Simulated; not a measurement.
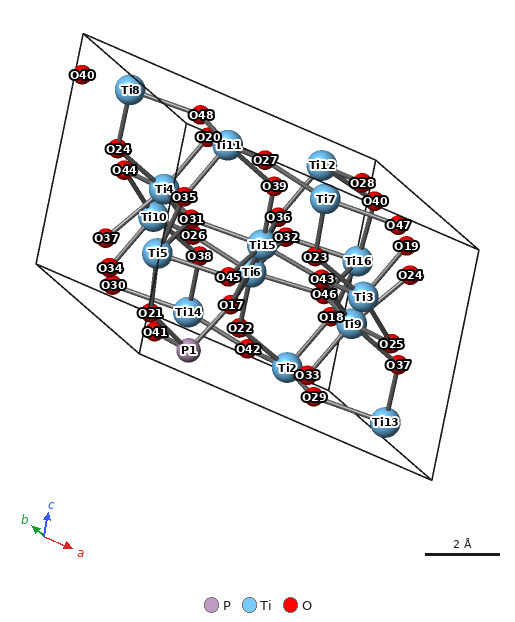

**Figure 1.** The input geometry (ball-and-stick view of the cell of the calculation, seen slightly off an axis; atoms are numbered from 1 in the order of the input). An atom can appear more than once, as a periodic image. Near neighbours in the periodic cell (some may lie outside the picture): P has 6 O at 1.71 to 1.83 Å; Ti has 6 O at 1.87 to 2.22 Å; O has 1 P at 1.71 to 1.83 Å and 2 Ti at 1.94 to 2.22 Å; O has 3 Ti at 1.87 to 2.13 Å.

**Run report: Ti₁₅PO₃₂, single-point calculation (part 1 of 2)**

- system: Ti₁₅PO₃₂ (defect cell, 48 atoms in the cell)
- method: DFT PBE, scalar-relativistic, plane waves, PAW, spin-polarised

The structure derives from an entry of the Crystallography Open Database. Figures and captions count atoms from 1; the log counts them from 0 in places.

### The program's output
```
Warning: checkpoint.read: spin seed differs: saved 93faea09e9ce…, current 083a080d8c0e…; the loaded state replaces the seed-built initial guess (but the starting_ns of a DFT+U solve that opens without the state's occupation matrices), so the run may converge into the producing seed's basin, or, where the symmetry group that follows from this deck's starting moments and starting_ns does not hold the saved magnetisation, lose that magnetisation at its first build. Where atoms have moved since the state was saved, this difference can also decide whether moments are moved with them. A self-consistent run of this deck without the state starts from its starting moments and, under a DFT+U term, its starting_ns
scf.n_extra_bands = 18 over 189 filled bands (N_el = 377.0): the run solves 207 bands
Engine: dft, x86_64-unknown-linux-gnu
Pseudopotentials: kind: paw
Pseudopotential: P, paw, valence charge 5, recommended cutoff 420 eV (normal), P.paw
Pseudopotential: Ti, paw, valence charge 12, recommended cutoff 420 eV (normal), Ti.paw
Pseudopotential: O, paw, valence charge 6, recommended cutoff 420 eV (normal), O.paw
Functional definition: PBE
  parameter kappa = 0.804
  parameter beta = 0.06672455060314922
  exchange = pbe_x(kappa = kappa, mu = beta*pi^2/3)
  correlation = pbe_c(beta = beta)
Crystal: 48 atoms, lattice volume = 490.323 Å³
Basis set: ecut = 420 eV, 9621 PW (Γ), exchange–correlation on 120×120×120 points (8 copies of the dense FFT grid, shifted against one another)
Bands: 207, of which v1, the nominal top of the filled ones, is band 189 counted from 1 (188 counted from 0)
Symmetry: 1 space group operations
Space group: P1 (ITA 1), of the structure as read, at distance tolerance 7.9e-5 Å
k-points: 8
Non-local potential: P, projectors of the file, l = 0: 2, l = 1: 2, l = 2: 2
Non-local potential: Ti, projectors of the file, l = 0: 3, l = 1: 2, l = 2: 3, l = 3: 1
Non-local potential: O, projectors of the file, l = 0: 2, l = 1: 2, l = 2: 1
PAW form: soft (Blöchl's): semilocal exchange-correlation on the pseudo side does not see the compensation charge
PAW one-centre angular grid: P, 110 points (default); XC on 64 Gauss nodes
PAW one-centre angular grid: Ti, 590 points (default); XC on 64 Gauss nodes
PAW one-centre angular grid: O, 110 points (default); XC on 64 Gauss nodes
Initial density: read from a saved state, or passed on in memory by an earlier SCF of this step, an earlier step, the calling program or the single point that the run made first
Stability of the state it starts from, as read at its close in the collinear treatment: not read negative (Ritz values of 1 − χ₀K, real part plus size of imaginary part, from 1.0 to 1.2, by its mixing steps under no symmetry); its run was given moments
Initial wavefunctions: pseudopotential atomic-orbital guess
Functional: x = pbe(κ = 0.804, μ = 0.2195149727645171), c = pbe(β = 0.06672455060314922)
iter 1 solved again at ethr=8.92e-8 eV; its pass at ethr=3.10e-3 eV (dr2=3.36e-4 eV) is discarded
SCF iter   1: F=—  HF=-56469.568857 eV  |F-HF|=—  |Δ(HF+E_count)|=         —  Δρ=1.07e-6 (↑1.06e-6 ↓1.07e-6)  dr2=3.95e-8  dr2_m=3.24e-11  M=-0.008 μB ∫|m|=0.010 μB  β_m=0.30  ethr=8.92e-8  ⟨swp⟩=6.4  Hψ=23640  notcnv=0
eigensolver tolerance schedule: the retry pair's looser diagonalisation over-reported the residual by 8512.78 of it (diagonalisation noise at 0.32 of the residual, at the tolerance the schedule requests for it); recorded, not acted on — ethr = c·dr2/N_el stays at c = 1.0e-1
preconditioner: auto → Kerker (q_TF=auto, 2.611 Å⁻¹)  [metal: Δε(μ)=0.001 eV  Ē_g=9.108 eV  σ=0.050 eV  W_gap=0.01  n_scr=150 (ndim 8)  ℏωp=26.9 eV  f_vac=0.016  D(μ)=15.26/eV (n_scr^D=112)]
spin=Collinear: Kerker preconditioning applied to the charge; magnetization (m = ρ↑ − ρ↓) channel mixes plain (no charge-response kernel on spin).
SCF iter   2: F=—  HF=-56469.568332 eV  |F-HF|=—  |Δ(HF+E_count)|=   5.25e-4  Δρ=6.69e-7 (↑6.69e-7 ↓6.32e-7)  dr2=2.06e-8  dr2_m=3.71e-11  M=-0.008 μB ∫|m|=0.010 μB  β_m=0.31  ethr=1.05e-11  ⟨swp⟩=6.7  Hψ=13967  notcnv=0
SCF iter   3: F=-56469.568332 eV  HF=-56469.568332 eV  |F-HF|=9.15e-9  |Δ(HF+E_count)|=  7.28e-10  Δρ=4.31e-7 (↑4.30e-7 ↓4.31e-7)  dr2=1.43e-8  dr2_m=3.68e-11  M=-0.008 μB ∫|m|=0.010 μB  ethr=5.46e-12  ⟨swp⟩=1.0  Hψ=6733  notcnv=0
SCF 1 converged in 3 iterations: F = -56469.568332 eV  dr2 = 1.43e-8
  greatest PAW one-centre occupation: 0.999 electrons in one spin orbital (limit 2), on the Ti atom at site 3 (counted from 0), in its partial waves of l = 0
NSCF: frozen V_eff on 8 k-points
SCF converged after 3 iterations
Stability not told: one more pass did not bear out a value that the check read (along that value's direction the trial steps together read 2.9e-2, that pass 1.2e-2); the value that it reports is 2.9e-2: no lower mode is shown, and none is ruled out
Magnetization: -0.0081 μB (188.4959 up, 188.5041 down)
Absolute magnetization: 0.0096 μB (∫|ρ↑−ρ↓|, with the PAW one-centre terms)
Spin contamination: 0.0000 ħ² per cell (⟨S²⟩ above its minimum at these occupations)
Per-site moments (μB) at R_I (Å): [(-0.00012188217952140509, 0.7057862610739323), (-0.0001537694742236184, 0.7703520541020523), (-0.00015889224521558365, 0.7697125476944199), (-0.00015274776253279397, 0.7768364764638441), (-0.0003004290745646626, 0.7734437621221504), (-0.0004936830802518146, 0.7755393115138696), (-0.0002946527214844252, 0.7741065043437636), (-0.00045524628680496815, 0.7744571568993933), (-0.00017122364370963022, 0.7733337276456063), (-0.00017502582334117523, 0.7725842233129236), (-0.0006168018255194658, 0.7774238707010116), (-0.0006018358494469707, 0.7767439339952046), (-0.0006736585892305519, 0.774460184977221), (-0.00030633312459432476, 0.7696799773654076), (-0.000335354395703965, 0.769503463110652), (-0.000670220779502688, 0.7744874068454026), (7.96562983749933e-6, 0.7070492810745292), (1.2855823647334543e-5, 0.7708637419260099), (1.1838159602592116e-5, 0.7704903517696734), (2.2275356761999052e-5, 0.7768364764638441), (-4.996168625121503e-6, 0.717801486684082), (2.9865436012840368e-5, 0.7756057023430645), (7.977057385476003e-6, 0.7741065043437636), (2.4772289281416244e-5, 0.7744571568993933), (8.342756699982322e-6, 0.7734437621221504), (2.6000233251326086e-5, 0.7755393115138696), (-4.165172919374792e-6, 0.7179248433618369), (2.7204851021528285e-5, 0.7750722585328875), (1.2796267065974669e-5, 0.7703520541020523), (5.661648168218638e-6, 0.7057862610739323), (2.2983766522530568e-5, 0.7772459406641498), (1.0923844712842243e-5, 0.7697125476944199), (2.8123557075823113e-6, 0.7764572289024012), (2.8150505885473343e-5, 0.7725842233129236), (3.8803476153631254e-5, 0.7774238707010116), (1.2898679248589643e-5, 0.7775890284285811), (2.66632042488401e-5, 0.774460184977221), (-6.612916190549288e-6, 0.7696799773654076), (1.299063766727492e-5, 0.781759067616059), (4.297489079757438e-5, 0.7547797545600412), (4.3126299235574294e-5, 0.7551877112775784), (9.716205481570874e-6, 0.7810577756863296), (-4.934512800408805e-6, 0.769503463110652), (2.623456831460671e-5, 0.7744874068454026), (2.7815773751547224e-6, 0.7757516386200459), (2.8562538265868985e-5, 0.7733337276456063), (3.807248090746182e-5, 0.7767439339952046), (1.3393864035767261e-5, 0.7780355102900783)]
Free energy (F): -56469.568332 eV
Harris-Foulkes:  -56469.568332 eV  (|F-HF|=9.15e-9)
Internal energy: -56469.549253 eV  (E = F + TS)
E sigma→0 (E₀):  -56469.558793 eV
Entropy (-TS):   -0.019079 eV (-0.397 meV/atom)
Fermi energy:    11.501503 eV
--- Per-component energies (eV) ---
  E_band       = -2827.529414
  E_kinetic    = 9776.321590
  E_local      = -23193.014776  (includes V_loc(G=0)·N_el)
  E_nonlocal   = 1605.578621
  E_hartree    = 8781.794830
  E_xc         = -3904.067127
  E_vxc        = -4929.183222  (∫ρ·V_xc dr)
  E_paw        = -21302.591520  (= ΣΔE_a)
  E_vpaw       = -3650.904722  (= ΣTr[D̂ρ^β])
  E_aug_tail   = 0.080253  (compensation charges beyond the density's cutoff)
  E_ewald      = -28233.651123
  E_smearing   = -0.019079  (= −TS)
  E_closure    = 0.000000  (closes the sum)
  Σ components = -56469.568332   (vs F -56469.568332, Δ=0.00e0)
--- Forces (eV/Å), atoms counted from 1 ---
  atom   1  P      0.01772705    -0.04648857     0.00000671
  atom   2  Ti     0.01384692    -0.00531960     0.00612843
  atom   3  Ti    -0.01050694    -0.00452483     0.00323730
  atom   4  Ti     0.00933297    -0.00976631    -0.00687769
  atom   5  Ti    -0.01867762     0.02172522    -0.01126684
  atom   6  Ti    -0.00808535    -0.01622411     0.03057924
  atom   7  Ti     0.00176006     0.04085163    -0.00494380
  atom   8  Ti     0.00426306    -0.00112694    -0.02982039
  atom   9  Ti     0.00307501    -0.00261457     0.01506766
  atom  10  Ti    -0.01121524     0.00855550    -0.00925622
  atom  11  Ti     0.00067973     0.00835807    -0.03900362
  atom  12  Ti     0.01252667     0.01699281     0.02153309
  atom  13  Ti    -0.02050860    -0.01596261    -0.03406426
  atom  14  Ti    -0.03399378     0.03319231     0.01268052
  atom  15  Ti     0.02689330     0.02416795    -0.00647279
  atom  16  Ti     0.02750903    -0.00940057     0.03221077
  atom  17  O      0.00437231     0.00842780    -0.01506521
  atom  18  O     -0.00308429    -0.00745571     0.00802980
  atom  19  O     -0.00861148    -0.01330173     0.00617331
  atom  20  O     -0.02369222     0.00945346     0.00944634
  atom  21  O     -0.00241748    -0.02320507    -0.01602493
  atom  22  O      0.01806529     0.01316027    -0.02865797
  atom  23  O     -0.00749208     0.00154596     0.00807365
  atom  24  O      0.00077784    -0.00276092    -0.01317844
  atom  25  O      0.02269372    -0.01940611    -0.00998937
  atom  26  O     -0.01096567    -0.00097313     0.01863636
  atom  27  O      0.00017677    -0.03179992     0.01403190
  atom  28  O     -0.00996195     0.00017829     0.01633222
  atom  29  O     -0.01493588     0.01486158     0.00855419
  atom  30  O     -0.00616720     0.02587029     0.01475115
  atom  31  O      0.01970136     0.01419129    -0.00427644
  atom  32  O      0.00009447    -0.00155912    -0.01896532
  atom  33  O      0.01436334     0.00538675     0.02232806
  atom  34  O      0.01427365     0.00179923     0.01528185
  atom  35  O     -0.01313661    -0.00488372    -0.01365435
  atom  36  O     -0.01834866    -0.00424350     0.00159499
  atom  37  O      0.01240327     0.00596630    -0.00346304
  atom  38  O      0.01297758     0.00854735     0.00508940
  atom  39  O     -0.02668760    -0.02592476     0.03864829
  atom  40  O      0.00138285    -0.00298143    -0.00713145
  atom  41  O      0.00473867    -0.00689988     0.01521537
  atom  42  O      0.01715869    -0.01147174    -0.01879021
  atom  43  O     -0.00651777     0.01639968    -0.01179180
  atom  44  O     -0.00872065     0.00655092    -0.00250018
  atom  45  O      0.00192377    -0.00117387    -0.00643093
  atom  46  O     -0.01965433     0.01445472    -0.01653304
  atom  47  O      0.01567754    -0.02106376     0.00990826
  atom  48  O      0.00498723    -0.01006669    -0.00538217
  max |Σ_I F_I| component: 3.82e-5 eV/Å
--- Band table (eV; the first three rows and the last of 16) ---
  k-point 0 ↑: bands = ["-47.4826", "-47.4796", "-47.4493", "-47.4437", "-47.4427", "-47.4348", "-47.4345", "-47.3955", "-47.3804", "-47.3760", "-47.3751", "-47.3732", "-47.3727", "-47.3693", "-47.3616", "-23.8895", "-23.8475", "-23.8295", "-23.8284", "-23.8231", "-23.8120", "-23.8076", "-23.7981", "-23.7932", "-23.7876", "-23.7720", "-23.7518", "-23.7509", "-23.7418", "-23.7213", "-23.7163", "-23.7132", "-23.7082", "-23.6971", "-23.6910", "-23.6859", "-23.6799", "-23.6740", "-23.6662", "-23.6591",
      "-23.6539", "-23.6511", "-23.6463", "-23.6395", "-23.6384", "-23.6242", "-23.6175", "-23.6129", "-23.6111", "-23.6055", "-23.5987", "-23.5957", "-23.5903", "-23.5874", "-23.5827", "-23.5701", "-23.5671", "-23.5657", "-23.5608", "-23.5583", "-10.7313", "-8.7157", "-8.7044", "-8.4414", "-8.4350", "-8.0639", "-8.0238", "-7.8119", "-7.7791", "-7.7649", "-7.7540", "-7.7142", "-7.6889", "-7.6729", "-7.6530", "-7.6452", "-7.5236", "-7.5030", "-7.3917", "-7.3905",
      "-7.3682", "-7.3637", "-7.3567", "-7.3477", "-7.3258", "-7.2969", "-7.2695", "-7.2457", "-7.2314", "-7.0825", "-7.0747", "-7.0273", "0.2564", "3.0106", "3.0815", "3.2563", "3.9492", "4.0767", "4.2661", "4.3507", "4.4368", "4.4482", "4.5393", "4.5459", "4.6359", "4.6699", "4.7138", "4.7397", "4.7791", "4.7903", "4.8990", "4.9076", "4.9423", "4.9609", "5.0059", "5.0072", "5.1327", "5.1532", "5.2488", "5.2512",
      "5.3243", "5.3468", "5.3893", "5.5312", "5.5559", "5.7322", "5.8325", "5.8422", "5.8847", "5.9400", "6.0085", "6.0253", "6.0400", "6.1086", "6.1147", "6.1560", "6.1743", "6.2633", "6.2668", "6.2931", "6.4244", "6.4324", "6.4929", "6.5205", "6.5540", "6.6025", "6.6042", "6.6165", "6.6667", "6.7330", "6.7720", "6.7813", "6.9627", "6.9922", "7.0269", "7.0829", "7.0858", "7.2185", "7.2424", "7.2472",
      "7.3016", "7.3216", "7.3325", "7.4046", "7.5632", "7.6053", "7.6462", "7.7441", "7.8250", "7.8507", "8.0448", "8.1842", "8.3088", "8.3306", "8.3577", "8.3596", "8.4324", "8.4388", "8.4495", "8.4731", "8.4824", "8.5179", "8.5267", "8.5569", "8.6323", "8.6662", "8.9467", "8.9606", "11.5709", "11.5994", "11.6489", "11.7234", "11.7708", "11.7975", "11.8404", "11.8532", "11.8536", "11.8549", "11.8758", "11.8942",
      "11.9393", "11.9701", "11.9993", "12.0120", "12.0844", "12.0976", "12.1597"]
```

Timing: the run behind this (48 atoms in its input, 3 SCF iterations) took 4.6 min of wall time on 4 threads of Intel Xeon Platinum 8488C (Sapphire Rapids), with a peak memory of 4.2 GiB. Command: `dft run input.yaml --threads 4 --pin off --max-ram 10240MiB --backend cpu --events-out ev --progress --plain --runs-dir out`. The host was shared, and the program was a development build.
